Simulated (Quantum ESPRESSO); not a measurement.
# Gd2SeO2: which magnetic order is lowest

A self-consistent run ends on one state, which hangs on the start. Several orders of Gd2SeO2 are started in Quantum ESPRESSO and their energies compared.

Main program and level: Quantum ESPRESSO 7.5; PBE with U = 6 eV on Gd f (atomic projectors); plane waves with SSSP 1.3 efficiency PBE potentials, no spin-orbit coupling.

## (1) The starting structure

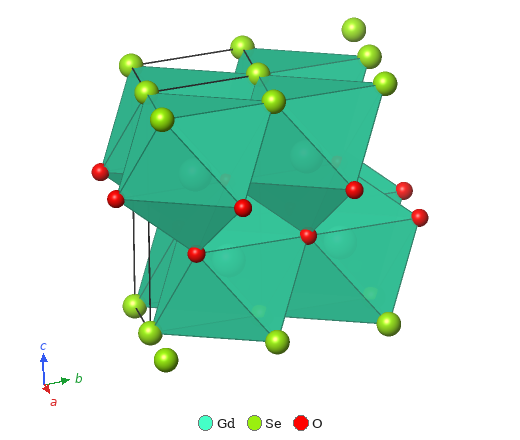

Start, viewed slightly off an axis; gadolinium teal, selenium green, oxygen red. 2×2×1 cells are drawn. Bonds to atoms that aren't drawn are left out. Some periodic images of atoms are drawn too.

The cell comes from the Crystallography Open Database.

## (2) Run 1, typed as ferro ++

The signs are those of the starting moments on the seeded atoms, the atoms that are given a moment.

The input, pw.in:

```
&CONTROL
  calculation = 'scf'
  prefix = 'pwscf'
  outdir = './tmp'
  pseudo_dir = './pseudo'
  disk_io = 'nowf'
  tprnfor = .true.
  tstress = .true.
/
&SYSTEM
  ibrav = 0
  celldm(1) = 8
  nat = 5
  ntyp = 3
  ecutwfc = 55
  ecutrho = 440
  nbnd = 44
  occupations = 'smearing'
  smearing = 'fd'
  degauss = 0.00999582
  nspin = 2
  starting_magnetization(1) = 0.3889
  starting_magnetization(2) = 0
  starting_magnetization(3) = 0
/
&ELECTRONS
  conv_thr = 1d-08
  electron_maxstep = 150
  mixing_beta = 0.3
/
ATOMIC_SPECIES
Gd    157.2500 Gd.paw.z_18.atompaw.wentzcovitch.v1.2.upf
Se     78.9710 Se_pbe_v1.uspp.F.UPF
O      15.9990 O.pbe-n-kjpaw_psl.0.1.UPF
CELL_PARAMETERS alat
   0.9148636600845    0.0000000000000    0.0000000000000
  -0.4574318300422    0.7922951706425    0.0000000000000
   0.0000000000000    0.0000000000000    1.6190228572731
ATOMIC_POSITIONS crystal
Gd      0.3333333333    0.6666666667    0.2900000000
Gd      0.6666666667    0.3333333333    0.7100000000
Se      0.0000000000    0.0000000000    0.0000000000
O       0.3333333333    0.6666666667    0.6200000000
O       0.6666666667    0.3333333333    0.3800000000
K_POINTS automatic
6 6 6 0 0 0
HUBBARD {atomic}
U Gd-4f 6.0000
```

Command:

```console
$ OMP_NUM_THREADS=1 mpirun -n 4 pw.x -nk 4 -in pw.in > pw.out
```

Log:

```text
Program PWSCF v.7.5 starts

     file Gd.paw.z_18.atompaw.wentzcovitch.v1.2.upf: wavefunction(s)  6S 0P 5D 0D 4F 0F renormalized
     file O.pbe-n-kjpaw_psl.0.1.UPF: wavefunction(s)  2P renormalized
     Message from routine setup:
     using ibrav=0 with symmetry is DISCOURAGED, use correct ibrav instead

     K-points division:     npool     =       4
     Subspace diagonalization in iterative solution of the eigenvalue problem:

     G-vector sticks info
     --------------------
     sticks:   dense  smooth     PW     G-vecs:    dense   smooth      PW
     Sum        1627     817    241                93729    33109    5277

     Using Slab Decomposition

     bravais-lattice index     =            0
     lattice parameter (alat)  =       8.0000  a.u.
     unit-cell volume          =     600.8504 (a.u.)^3
     number of atoms/cell      =            5
     number of atomic types    =            3
     number of electrons       =        54.00
     number of Kohn-Sham states=           44
     kinetic-energy cutoff     =      55.0000  Ry
     charge density cutoff     =     440.0000  Ry
     scf convergence threshold =      1.0E-08
     mixing beta               =       0.3000
     number of iterations used =            8  plain     mixing
     Exchange-correlation= SLA  PW   PBX  PBC
                           (   1   4   3   4   0   0   0)
     Hubbard projectors: atomic
     Hubbard parameters of DFT+U (Dudarev formulation) in eV:
     U(Gd-4f) =  6.0000

     Internal variables: lda_plus_u =T, lda_plus_u_kind = 0

     Internal variables: orbital_resolved =F, hub_pot_fix =F, apply_U = F

     celldm(1)=   8.000000  celldm(2)=   0.000000  celldm(3)=   0.000000
     celldm(4)=   0.000000  celldm(5)=   0.000000  celldm(6)=   0.000000

     crystal axes: (cart. coord. in units of alat)
               a(1) = (   0.914864   0.000000   0.000000 )
               a(2) = (  -0.457432   0.792295   0.000000 )
               a(3) = (   0.000000   0.000000   1.619023 )

     reciprocal axes: (cart. coord. in units 2 pi/alat)
               b(1) = (  1.093059  0.631078 -0.000000 )
               b(2) = (  0.000000  1.262156  0.000000 )
               b(3) = (  0.000000 -0.000000  0.617657 )

     PseudoPot. # 1 for Gd read from file:
     Gd.paw.z_18.atompaw.wentzcovitch.v1.2.upf
     Pseudo is Projector augmented-wave + core cor, Zval = 18.0
     Generated using ATOMPAW code
     Shape of augmentation charge: BESSEL
     Using radial grid of 1110 points,  8 beta functions with:
                l(1) =   0
                l(2) =   0
                l(3) =   1
                l(4) =   1
                l(5) =   2
                l(6) =   2
                l(7) =   3
                l(8) =   3
     Q(r) pseudized with 0 coefficients

     PseudoPot. # 2 for Se read from file:
     Se_pbe_v1.uspp.F.UPF
     Pseudo is Ultrasoft + core correction, Zval =  6.0
     Generated by new atomic code, or converted to UPF format
     Using radial grid of  877 points,  6 beta functions with:
                l(1) =   0
                l(2) =   0
                l(3) =   1
                l(4) =   1
                l(5) =   2
                l(6) =   2
     Q(r) pseudized with  8 coefficients,  rinner =    1.300   1.300   1.300
                                                       1.300   1.300

     PseudoPot. # 3 for O  read from file:
     O.pbe-n-kjpaw_psl.0.1.UPF
     Pseudo is Projector augmented-wave + core cor, Zval =  6.0
     Generated using "atomic" code by A. Dal Corso  v.5.0.99 svn rev. 10869
     Shape of augmentation charge: BESSEL
     Using radial grid of 1095 points,  4 beta functions with:
                l(1) =   0
                l(2) =   0
                l(3) =   1
                l(4) =   1
     Q(r) pseudized with 0 coefficients

     atomic species   valence    mass     pseudopotential
     Gd               18.00   157.25000     Gd( 1.00)
     Se                6.00    78.97100     Se( 1.00)
     O                 6.00    15.99900     O ( 1.00)

     Starting magnetic structure
     atomic species   magnetization
     Gd              0.389
     Se              0.000
     O               0.000

     12 Sym. Ops., with inversion, found

   Cartesian axes

     site n.     atom                  positions (alat units)
         1        Gd     tau(   1) = (  -0.0000000   0.5281968   0.4695166  )
         2        Gd     tau(   2) = (   0.4574318   0.2640984   1.1495062  )
         3        Se     tau(   3) = (   0.0000000   0.0000000   0.0000000  )
         4        O      tau(   4) = (  -0.0000000   0.5281968   1.0037942  )
         5        O      tau(   5) = (   0.4574318   0.2640984   0.6152287  )

     number of k points=    34  Fermi-Dirac smearing, width (Ry)=  0.0100
                       cart. coord. in units 2pi/alat
        k(    1) = (   0.0000000   0.0000000   0.0000000), wk =   0.0046296
        k(    2) = (   0.0000000   0.0000000   0.1029428), wk =   0.0092593
        k(    3) = (   0.0000000   0.0000000   0.2058855), wk =   0.0092593
        k(    4) = (   0.0000000   0.0000000  -0.3088283), wk =   0.0046296
        k(    5) = (   0.0000000   0.2103593   0.0000000), wk =   0.0277778
        [... 29 further k-points ...]

     Dense  grid:    93729 G-vectors     FFT dimensions: (  50,  50,  90)

     Smooth grid:    33109 G-vectors     FFT dimensions: (  36,  36,  64)

     Generating pointlists ...
     new r_m :   0.2204 (alat units)  1.7631 (a.u.) for type    1
     new r_m :   0.2915 (alat units)  2.3321 (a.u.) for type    2
     new r_m :   0.2204 (alat units)  1.7631 (a.u.) for type    3

     Initial potential from superposition of free atoms

     starting charge      53.9896, renormalised to      54.0000

     STARTING HUBBARD OCCUPATIONS:

     =================== HUBBARD OCCUPATIONS ===================
     ------------------------ ATOM    1 ------------------------
     Tr[ns(  1)] (up, down, total) =   7.00000  0.00000  7.00000
     Atomic magnetic moment for atom   1 =   7.00000
     [... lines left out ...]
     ------------------------ ATOM    2 ------------------------
     Tr[ns(  2)] (up, down, total) =   7.00000  0.00000  7.00000
     Atomic magnetic moment for atom   2 =   7.00000
     [... lines left out ...]
     Number of occupied Hubbard levels =   14.0000

     Atomic wfc used for Hubbard projectors are NOT orthogonalized

     Starting wfcs are   76 randomized atomic wfcs
     Checking if some PAW data can be deallocated...

     Self-consistent Calculation

     iteration #  1     ecut=    55.00 Ry     beta= 0.30
     Davidson diagonalization with overlap
     ethr =  1.00E-02,  avg # of iterations =  2.2

     =================== HUBBARD OCCUPATIONS ===================
     ------------------------ ATOM    1 ------------------------
     Tr[ns(  1)] (up, down, total) =   7.00002  0.04423  7.04425
     Atomic magnetic moment for atom   1 =   6.95579
     [... lines left out ...]
     ------------------------ ATOM    2 ------------------------
     Tr[ns(  2)] (up, down, total) =   7.00002  0.04423  7.04425
     Atomic magnetic moment for atom   2 =   6.95579
     [... lines left out ...]
     Number of occupied Hubbard levels =   14.0885

     total energy              =   -1495.19348655 Ry
     estimated scf accuracy    <       1.78818382 Ry

     total magnetization       =    14.00 Bohr mag/cell
     absolute magnetization    =    14.52 Bohr mag/cell

     iteration #  2     ecut=    55.00 Ry     beta= 0.30
     Davidson diagonalization with overlap
     ethr =  3.31E-03,  avg # of iterations =  2.0

     total energy              =   -1495.58514525 Ry
     estimated scf accuracy    <       0.29984180 Ry

     total magnetization       =    14.00 Bohr mag/cell
     absolute magnetization    =    14.63 Bohr mag/cell

     iteration #  3     ecut=    55.00 Ry     beta= 0.30
     Davidson diagonalization with overlap
     ethr =  5.55E-04,  avg # of iterations =  1.7

     total energy              =   -1495.71024464 Ry
     estimated scf accuracy    <       0.14235415 Ry

     total magnetization       =    14.00 Bohr mag/cell
     absolute magnetization    =    14.54 Bohr mag/cell

     [... further iterations left out ...]

     iteration #  9     ecut=    55.00 Ry     beta= 0.30
     Davidson diagonalization with overlap
     ethr =  1.08E-08,  avg # of iterations =  3.0

     total energy              =   -1495.71895674 Ry
     estimated scf accuracy    <       0.00000166 Ry

     total magnetization       =    14.00 Bohr mag/cell
     absolute magnetization    =    14.26 Bohr mag/cell

     iteration # 10     ecut=    55.00 Ry     beta= 0.30
     Davidson diagonalization with overlap
     ethr =  3.08E-09,  avg # of iterations =  3.8

     total energy              =   -1495.71895761 Ry
     estimated scf accuracy    <       0.00000027 Ry

     total magnetization       =    14.00 Bohr mag/cell
     absolute magnetization    =    14.26 Bohr mag/cell

     iteration # 11     ecut=    55.00 Ry     beta= 0.30
     Davidson diagonalization with overlap
     ethr =  4.94E-10,  avg # of iterations =  3.3

     total energy              =   -1495.71895767 Ry
     estimated scf accuracy    <       0.00000006 Ry

     total magnetization       =    14.00 Bohr mag/cell
     absolute magnetization    =    14.26 Bohr mag/cell

     iteration # 12     ecut=    55.00 Ry     beta= 0.30
     Davidson diagonalization with overlap
     ethr =  1.09E-10,  avg # of iterations =  3.6

     Magnetic moment per site  (integrated on atomic sphere of radius R)
     atom   1 (R=0.220)  charge= 13.6609  magn=  6.8426
     atom   2 (R=0.220)  charge= 13.6609  magn=  6.8426
     atom   3 (R=0.292)  charge=  5.1263  magn= -0.0375
     atom   4 (R=0.220)  charge=  6.0862  magn= -0.0411
     atom   5 (R=0.220)  charge=  6.0862  magn= -0.0411

     End of self-consistent calculation

     =================== HUBBARD OCCUPATIONS ===================
     ------------------------ ATOM    1 ------------------------
     Tr[ns(  1)] (up, down, total) =   7.00156  0.06186  7.06342
     Atomic magnetic moment for atom   1 =   6.93970
     [... lines left out ...]
     ------------------------ ATOM    2 ------------------------
     Tr[ns(  2)] (up, down, total) =   7.00156  0.06186  7.06342
     Atomic magnetic moment for atom   2 =   6.93970
     [... lines left out ...]
     Number of occupied Hubbard levels =   14.1268

     [... lines left out ...]
     the Fermi energy is    12.5557 ev

!    total energy              =   -1495.71895769 Ry
     estimated scf accuracy    <          3.6E-09 Ry
     smearing contrib. (-TS)   =      -0.00000584 Ry
     internal energy E=F+TS    =   -1495.71895185 Ry

     The total energy is F=E-TS. E is the sum of the following terms:
     one-electron contribution =    -246.56912119 Ry
     hartree contribution      =     162.23593998 Ry
     xc contribution           =     -92.25954826 Ry
     ewald contribution        =    -368.97061074 Ry
     Hubbard energy            =       0.02631089 Ry
     one-center paw contrib.   =    -950.18192252 Ry

     total magnetization       =    14.00 Bohr mag/cell
     absolute magnetization    =    14.26 Bohr mag/cell

     convergence has been achieved in  12 iterations

     Forces acting on atoms (cartesian axes, Ry/au):

     atom    1 type  1   force =    -0.00000000   -0.00000000   -0.01233714
     atom    2 type  1   force =     0.00000000   -0.00000000    0.01233714
     atom    3 type  2   force =     0.00000000    0.00000000    0.00000000
     atom    4 type  3   force =    -0.00000000    0.00000000    0.02054672
     atom    5 type  3   force =     0.00000000   -0.00000000   -0.02054672

     Total force =     0.033893     Total SCF correction =     0.000339

     Computing stress (Cartesian axis) and pressure

          total   stress  (Ry/bohr**3)                   (kbar)     P=       54.34
   0.00034564  -0.00000000   0.00000000           50.85       -0.00        0.00
  -0.00000000   0.00034564   0.00000000           -0.00       50.85        0.00
   0.00000000   0.00000000   0.00041696            0.00        0.00       61.34

=------------------------------------------------------------------------------=
   JOB DONE.
=------------------------------------------------------------------------------=
```

Elapsed: 2.2 min, on 4 MPI ranks of Intel Xeon 6975P-C (Granite Rapids), shared host; peak memory 1.6 GiB.

Spin moment in the atom's sphere by atom:

| atom | spin moment in the atom's sphere (μB) |
| --- | --- |
| Gd1 | 6.84 |
| Gd2 | 6.84 |
| Se3 | -0.04 |
| O4 | -0.04 |
| O5 | -0.04 |

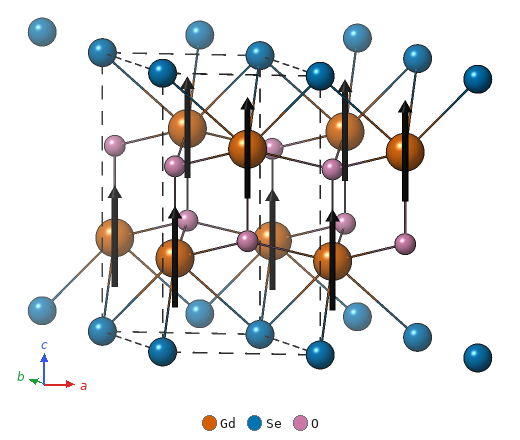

Spin moment in the atom's sphere as arrows, the longest 6.84 μB. Up and down stand for the sign. Arrows give size and sign along the axis of quantisation, drawn up and down the page. Bonds to atoms that aren't drawn are left out. 2×2×1 cells are drawn. Some periodic images of atoms are drawn too.

Read from the output:

```yaml
smearing_term_ts: 7.95e-5 eV
pressure: 5.434 GPa
magnetization: 14 μB
absolute_magnetization: 14.26 μB
final_state: ferromagnetic
```

(Continued in part 2 of 2.)

[Logs and program files are shortened in this print: banners, set-up blocks, solver, clock and traceback lines can be left out without a mark of their own.]

[Logs are printed without paths, hosts, clocks, repeated set-up lines and the standing remarks that a program may print on its own settings, such as how far it seeks lower states.]

[Hosts, paths, dates, database ids (printed as entryN), source tags and the programs' standing remarks are cut or masked in the printed files.]

[Where a cell is said to come from a database of computed structures, the database is the Materials Project.]
